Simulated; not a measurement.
# PS (sextet): trial inputs and their diagnosis

2 inputs are run for PS (sextet) as typed; the log has to tell whether the result can be used and what must change.

Program: an electronic-structure code, Gaussian basis. Level of theory: the settings change from run to run. These are calculated values, not measurements.

12 further runs of the same task are left out: 7 that didn't finish, 5 set aside as unsound or not needed.

## 1. What is computed

The geometry is a PBE0/def2-TZVP stationary point (not a proven minimum) of the parent state, kept for this charge and spin.

2 atoms, charge 0, spin multiplicity 6.

Atoms are counted from 1 here; the program's logs count them from 0.

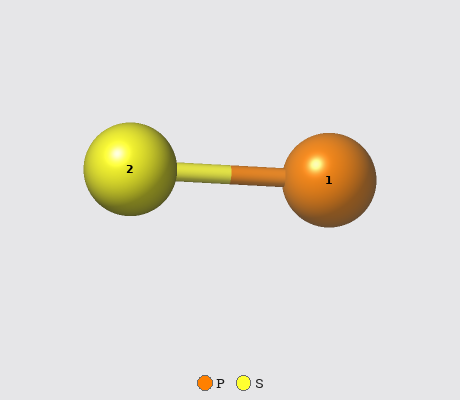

The structure; phosphorus orange, sulfur yellow; atoms are numbered from 1 in the order of the file.

## 2. Input 1

in.yaml

```yaml
crystal:
  periodic: [false, false, false]
  atoms:
    - {symbol: P, position_ang: [0.000000, 0.000000, 0.000000]}
    - {symbol: S, position_ang: [0.000000, 0.000000, 2.137000]}
basis:
  gaussian: {orbitals: def2-SVPD}
magnetization: {spin_polarized: false, initial_magnetization: 5}
correlation: {active_space: {window: {electrons: 7, orbitals: 7}, states: [{multiplicity: 6, weights: []}]}}
```

The run is started by

```sh
$ dft run in.yaml --threads 1 --pin off --events-out ev --progress --plain --max-ram 2393MiB
```

The log of the run:

```text
Error: set 0 has no weights, but each of its states needs one positive weight
```

Run time: 0.03 s. Hardware: 1 thread of Arm Neoverse V2, shared host.

**Diagnosis.** The run was refused. The list of states asked for (weights, spin or count) can't be met. Cure: mend what the message names.

## 3. Input 2

in.yaml

```yaml
crystal:
  periodic: [false, false, false]
  atoms:
    - {symbol: P, position_ang: [0.000000, 0.000000, 0.000000]}
    - {symbol: S, position_ang: [0.000000, 0.000000, 2.137000]}
basis:
  gaussian: {orbitals: "6-31G*", point_charges: [{charge: -0.50, position_ang: [4.737, -0.390, -0.731]}]}
magnetization: {spin_polarized: false, initial_magnetization: 5}
correlation: {method: sc_nevpt2, electrons: valence, active_space: {window: {electrons: 7, orbitals: 6}}}
output: {forces: true}
```

Same command.

The log of the run:

```text
Functional definition: HF
  name "HF"
  cite "Fock, Z. Phys. 61, 126 (1930) doi:10.1007/BF01340294"
  parent pbe
  exchange = exact_x
  correlation = 0
331 factors; integrals over basis functions are off by at most 9.2e-4 eV
mean field evaluation 1: about -20081.1916 eV, gradient 1.2e1 eV
mean field evaluation 2: about -20081.2898 eV, gradient 1.2e1 eV
mean field evaluation 4: about -20082.3319 eV, gradient 8.5e-1 eV
mean field evaluation 8: about -20082.3478 eV, gradient 1.7e-1 eV
mean field evaluation 16: about -20081.3204 eV, gradient 1.0e1 eV
mean field evaluation 32: about -20082.3479 eV, gradient 6.2e-2 eV
mean field evaluation 64: about -20082.2247 eV, gradient 9.6e-2 eV
mean field -20082.34840840 eV, -738.0126917040 hartree, gradient 1.7e-6 eV, S^2 8.750000; 9 other end points of the search recorded, 0 dependent functions left out
reference -20082.34840840 eV, -738.0126917040 hartree; 18, 13 occupied and 20, 25 virtual orbitals, 331 factors
state -20082.34840840 eV, -738.0126917040 hartree
state -20082.34840840 eV, -738.0126917040 hartree; corrected -20086.53766687 eV, -738.1666441131 hartree
WARN: 1 active orbitals are nearly empty or full. The corrections depend on them more than the energy does, and are more stable in an active space without them
the calculation of the forces begins
Error: an active orbital is full or empty, and SC-NEVPT2 has no forces then: leave it out of the active space
```

Wall time 1.1 s (1 thread of Arm Neoverse V2, shared host).

**Diagnosis.** The run stopped with an error. It says: «an active orbital is full or empty, and SC-NEVPT2 has no forces then: leave it out of the active space». Cure: drop the forces, or choose an active space whose orbitals are all partly filled.

## 4. How the runs ended

```
input                  level                ended                                                                                                   cause    time
    1  CASSCF(7,7)/def2-SVPD              refused                                      the list of states asked for (weights, spin or count) can't be met  0.03 s
    2     NEVPT2(7,6)/6-31G*  stopped by an error  an active orbital is full or empty, and SC-NEVPT2 has no forces then: leave it out of the active space   1.1 s
```

1 refused, 1 stopped by an error.
